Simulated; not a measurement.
# CHN: composite energy at a relaxed geometry, by script

Aim: a composite energy at a relaxed geometry, for CHN, run from a script. SMILES: [C-]#[NH+].

All numbers are computed with an electronic-structure code, driven from Python. The levels of theory stand in the script.

**Experimental background.**

For gaseous hydrogen isocyanide in its ground vibrational state, the rotational constant B of HN¹³C is 43545.6000 ± 0.0047 MHz (one standard deviation), from a fit that combines the J = 1–0 frequency observed in the dark cloud LDN 1512 with laboratory data [1]. Hyperfine structure in the same astronomical transition gives ¹⁴N quadrupole couplings eQq of 272.5 ± 5.1 kHz for HN¹³C, with the other hyperfine parameters held fixed, and 288.2 ± 7.1 kHz for DNC [1]. An earlier laboratory value for HNC, quoted in the same paper, is 264.5 ± 4.6 kHz, which agrees with that for HN¹³C within the uncertainties [1]. Deuteration alters the zero-point averaging, which may explain part of the higher DNC value. The deuterium coupling in DNC is 265.9 ± 8.3 kHz [1].

A weak emission band near 3650 cm⁻¹, recovered by spectral reconstruction after photolysis of methyl cyanoformate at 193 nm, is tentatively assigned to the N–H stretch [2]. Anharmonicity places this fundamental roughly 170 cm⁻¹ below the harmonic wavenumber. The N–C stretch lies at 2027.6 cm⁻¹ in solid argon at 5 K, with a matrix-site variant at 2023.5 cm⁻¹ that weakens on annealing [4]. Circumstellar HNC around V4334 Sgr absorbs at 21.61 µm [3], a position that matches the bending fundamental, near 460 cm⁻¹.

Sources

[1] "Hyperfine structure in the J = 1-0 transitions of DCO+, DNC, and HN13C: astronomical observations and quantum-chemical calculations" (2009, arXiv:0909.0390)
[2] "Predissociation of methyl cyanoformate: The HCN and HNC channels" (2016, arXiv:1606.06230)
[3] "The infrared view of dust and molecules around V4334 Sgr (Sakurai's Object): a 20-year retrospective" (2020, arXiv:2002.00907)
[4] "Cyanides, Isocyanides, and Hydrides of Zn, Cd and Hg from Metal Atom and HCN Reactions: Matrix Infrared Spectra and Electronic Structure Calculations" (2021, doi:10.1002/cphc.202100011)

The runs below aren't set against these values.

**1. The structure**

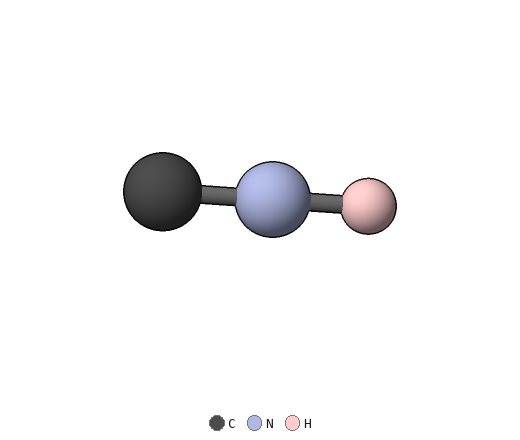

The structure that the script starts from, seen from a chosen angle (carbon dark grey, nitrogen light blue, hydrogen pink).

The script holds or builds the structure itself.

**2. The code**

composite.py

```python
"""Relax CHN cheaply, then refine its energy."""

from dataclasses import dataclass
import itertools

import dft as az
from ase.data import atomic_numbers, covalent_radii
import numpy as np


@dataclass
class Options:
    basis: str = "def2-SVP"
    xc: str = "PBE0"


settings = Options()


def main() -> None:
    mol = (
        az.Crystal.molecule()
        .atom("C", (1.1035, 0.1894, 0.0))
        .atom("N", (-0.0497, -0.0085, 0.0))
        .atom("H", (-1.0538, -0.1809, 0.0))
    )

    calculation = (
        mol.calculation()
        .basis(gaussian=settings.basis)
        .functional(settings.xc)
    )
    symbols = [site.symbol for site in mol.cartesian_sites]
    start = np.array([site.position_ang for site in mol.cartesian_sites], dtype=float)
    report = calculation.relax(force_tolerance=0.01).run(threads=1, pin="off").report
    end = np.array(report["positions_ang"])
    # pairs closer than 1.2 times the sum of covalent radii, before or after
    radius = [covalent_radii[atomic_numbers[s]] for s in symbols]
    span = lambda where, i, j: np.linalg.norm(where[i] - where[j])
    bonded = [(i, j) for i, j in itertools.combinations(range(len(symbols)), 2) if min(span(start, i, j), span(end, i, j)) < 1.2 * (radius[i] + radius[j])]
    print("pair        before    after (A)")
    for i, j in bonded:
        print(f"{symbols[i]}{i}-{symbols[j]}{j}".ljust(10), f"{span(start, i, j):8.4f} {span(end, i, j):8.4f}")
    for first, second in list(itertools.combinations(bonded, 2)):
        shared = set(first) & set(second)
        if shared and symbols[(j := shared.pop())] != "H":
            i, k = sorted((set(first) | set(second)) - {j})
            u, v = end[i] - end[j], end[k] - end[j]
            angle = np.degrees(np.arccos(np.clip(u @ v / np.linalg.norm(u) / np.linalg.norm(v), -1, 1)))
            print(f"final angle {symbols[i]}{i}-{symbols[j]}{j}-{symbols[k]}{k}: {angle:.2f} deg")

    minimum = az.Crystal.molecule()
    for symbol, place in zip(symbols, end):
        minimum = minimum.atom(symbol, place.tolist())
    at_minimum = minimum.calculation()
    # MP2 extrapolated to the basis limit, plus the small-basis difference CCSD(T) - MP2
    level = lambda method, basis: at_minimum.basis(gaussian=basis).correlation(method).run(threads=1, pin="off").report
    small, large, cluster = level("mp2", "cc-pVDZ"), level("mp2", "cc-pVTZ"), level("ccsd_t", "cc-pVDZ")
    corr = lambda each: (each["free_energy_ev"] - each["reference_energy_ev"]) / 27.211386246
    mp2_limit = (27 * corr(large) - 8 * corr(small)) / 19
    pieces = {"HF / cc-pVTZ": large["reference_energy_ev"] / 27.211386246, "MP2 correlation, DZ-TZ limit": mp2_limit, "CCSD(T) - MP2 / cc-pVDZ": corr(cluster) - corr(small)}
    for name, value in pieces.items():
        print(f"{name:32s} {value:14.6f} Ha")
    print(f"{'sum':32s} {sum(pieces.values()):14.6f} Ha")
    print("T1 diagnostic", round(cluster["correlation"]["coupled_cluster"]["t1_diagnostic"], 4))


if __name__ == "__main__":
    main()
```

**3. The input behind the calls**

The package turns the script's settings into the engine's input (first run):

```yaml
crystal:
  periodic: [false, false, false]
  atoms:
    - { symbol: C, position_ang: [1.1035, 0.1894, 0.0] }
    - { symbol: "N", position_ang: [-0.0497, -0.0085, 0.0] }
    - { symbol: H, position_ang: [-1.0538, -0.1809, 0.0] }
basis:
  gaussian:
    orbitals: def2-SVP
hamiltonian:
  xc: pbe0
relax:
  f_tol: 0.01
```

**4. The run**

The run is started by

```bash
> python composite.py
```

Output:

```text
pair        before    after (A)
C0-N1        1.1701   1.1715
N1-H2        1.0188   1.0035
final angle C0-N1-H2: 180.00 deg
HF / cc-pVTZ                         -92.891697 Ha
MP2 correlation, DZ-TZ limit          -0.358858 Ha
CCSD(T) - MP2 / cc-pVDZ               -0.025605 Ha
sum                                  -93.276160 Ha
T1 diagnostic 0.0172
```

Wall time 2.8 s (1 thread of Arm Neoverse V1, shared host); peak memory 0.16 GiB.

**5. How the relaxation of run 0 went**

Step by step:

| step | energy from step 1 (eV) | largest force component (eV/Å) |
| --- | --- | --- |
| 1 | 0.0000 | 0.9014 |
| 2 | -0.0056 | 0.1310 |
| 3 | -0.0058 | 0.0055 |

Step 1 is the start.

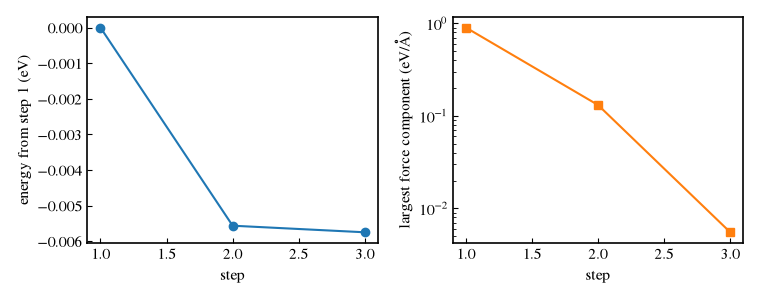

Energy and largest force along the relaxation.

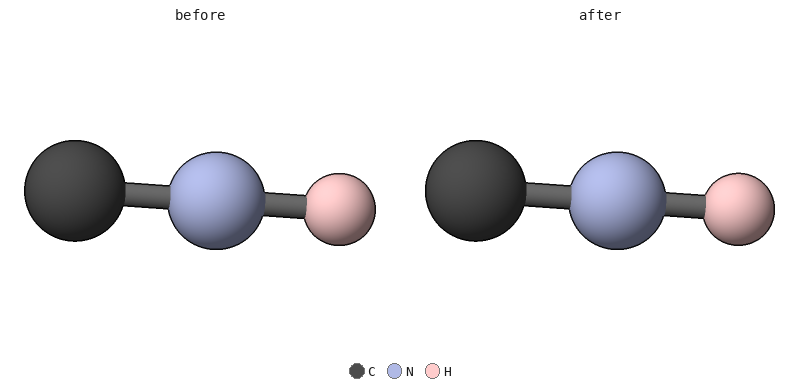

Before and after, at one scale. The change is too small to see at this scale.

Before: Bond lengths: C1–N2 1.170 Å, N2–H3 1.019 Å. Angles: C1–N2–H3 180.0°.

After: Bond lengths: C1–N2 1.171 Å, N2–H3 1.003 Å. Angles: C1–N2–H3 180.0°.

Run 0 is this relaxation; the runs after it count from 1.

**6. The runs side by side**

One row for each of the 3 runs:

```csv
run,basis,method,energy (eV),iterations in all,CPU time (s)
1,cc-pVDZ,mp2,-2534.4109,12,0.1
2,cc-pVTZ,mp2,-2536.7781,12,0.24
3,cc-pVDZ,ccsd_t,-2535.1077,18,0.22
```

**7. Summary of results**

| quantity | value |
| --- | --- |
| T1 diagnostic | 0.0172 |
| composite energy | -93.276160 Ha |
| runs compared | 3 |

What this shows: All 3 runs converged, in 12 to 18 cycles. A T1 diagnostic under about 0.02 supports a single-reference treatment, as here. Run 0: The relaxation took 2 moves; the largest shift is 0.010 Å, of atom 3 (H). The start was already close to the minimum. The sum leaves out core correlation, relativity, the Hartree-Fock basis error and zero-point energy; a DZ-TZ extrapolation is rough. Inner cores stay frozen, so this is valence correlation. An extrapolation from small basis sets is rough.
